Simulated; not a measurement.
## Single-point calculation of C₂H₄AlBO

System: C₂H₄AlBO, multiplicity 5, SMILES BC#C[O][AlH2].
Method: UKS rPW86-PBE/def2-TZVP.

Some settings of this run were made unusual or wrong on purpose. The geometry comes from this level: PBE0-D4/def2-TZVP.

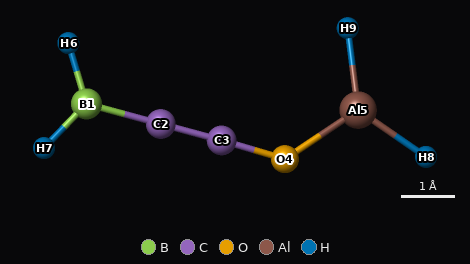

The structure (ball-and-stick view, seen at an oblique angle; atoms are numbered from 1 in the order of the input). Sticks mark near contacts.

**Input file**
```yaml
crystal:
  periodic: [false, false, false]
  atoms:
    - {symbol: B, position_ang: [-2.047032, 1.541565, 0.601884]}
    - {symbol: C, position_ang: [-0.844064, 0.868553, 0.048711]}
    - {symbol: C, position_ang: [0.141130, 0.316304, -0.403795]}
    - {symbol: O, position_ang: [1.174177, -0.240380, -0.897780]}
    - {symbol: Al, position_ang: [2.018705, -1.689035, -0.443347]}
    - {symbol: H, position_ang: [-2.641488, 1.059922, 1.522871]}
    - {symbol: H, position_ang: [-2.433232, 2.573068, 0.133160]}
    - {symbol: H, position_ang: [3.250841, -1.983583, -1.368409]}
    - {symbol: H, position_ang: [1.469463, -2.492714, 0.789606]}
basis:
  gaussian: {orbitals: def2-TZVP}
magnetization: {spin_polarized: true, initial_magnetization: 4}
hamiltonian: {xc: {name: rPW86-PBE}}
```

Machine: 2 threads of Arm Neoverse V1, 23 GiB of memory available, shared host.

Command:
```bash
dft run in.yaml --threads 2 --pin off --events-out ev --progress --plain --max-ram 4352MiB
```

**Output**
```
Functional definition: rPW86-PBE
  name "rPW86-PBE"
  cite "Murray, Lee & Langreth, J. Chem. Theory Comput. 5, 2754 (2009) doi:10.1021/ct900365q"
  cite "Perdew, Burke & Ernzerhof, Phys. Rev. Lett. 77, 3865 (1996) doi:10.1103/PhysRevLett.77.3865"
  parent pbe
  exchange = rpw86_x
  correlation = pbe_c
1115 factors; their error is unknown
mean field evaluation 1: about -11442.7106 eV, gradient 6.1e1 eV
mean field evaluation 2: about -10877.4498 eV, gradient 2.0e2 eV
mean field evaluation 4: about -11426.9000 eV, gradient 6.2e1 eV
mean field evaluation 8: about -11468.6548 eV, gradient 1.1e1 eV
mean field evaluation 16: about -11470.1662 eV, gradient 1.7e-1 eV
mean field evaluation 32: about -11467.4170 eV, gradient 9.4e0 eV
mean field evaluation 64: about -11467.3959 eV, gradient 3.3e0 eV
mean field evaluation 96: about -11469.7720 eV, gradient 2.1e0 eV
mean field -11470.15635551 eV, -421.5204713137 hartree, gradient 2.3e-5 eV, S^2 6.005166; 6 other end points of the search recorded, 0 dependent functions left out
reference -11470.15650236 eV, -421.5204767105 hartree; 23, 19 occupied and 162, 166 virtual orbitals, 1115 factors
Total energy: -11470.15650236 eV, -421.5204767105 hartree
```

**What the run reported**

| quantity | value |
| --- | --- |
| outcome | converged |
| total energy | −11470.1565 eV |
| ⟨S²⟩ | 6.005 |
| SCF solution under orbital rotations | stable |
| wall time | 43 s (CPU time 84 s) |
| peak memory | 0.58 GiB |

**Diagnosis**

This input holds a deliberate fault: spin. The program still converged; that alone doesn't make its numbers results for the intended system.
